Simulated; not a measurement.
# Density of states and valence spectrum of LiGa

LiGa in the cubic space group Fd3̄m, with a = 6.169 Å. Calculated with the r²SCAN functional (a plane-wave cutoff of 500 eV and 10 × 10 × 10 k-points); the density of states was taken on 14 × 14 × 14 k-points. Each shell's density of states is weighted with its atomic cross section and broadened (Gaussian of 0.15 eV, Lorentzian of 0.05 eV growing by 0.08 eV per eV of depth).

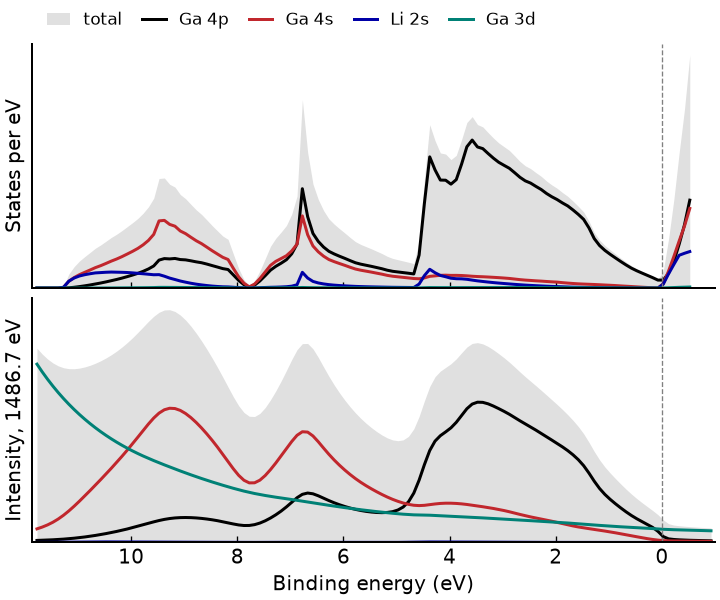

Of the filled states in the plot 28 % are Ga 4s, but they give 53 % of the intensity that these states yield at 1486.7 eV, since their cross section per electron is the larger one. In the plot the spectrum peaks at 3.5 eV (Ga 4p, 69 %), 6.7 eV (Ga 4s, 55 %) and 9.3 eV (Ga 4s, 57 %). Another strong line lies outside the plot: Ga 3d at 16.1 eV. Measured levels of such inner shells lie deeper. With the lifetime broadening chosen here, its tail reaches into the plot and counts in the shares.

Kohn–Sham levels stand in for ionisation energies here, which is an approximation.

The run (SCF, states at listed k-points, bands and DOS, r2SCAN, LiGa, 4 atoms, k-mesh 10×10×10, cutoff 500 eV, dense mesh 14×14×14) took 5.2 s on 4 threads of Intel Xeon Platinum 8375C at 2.90GHz (Ice Lake), shared host.
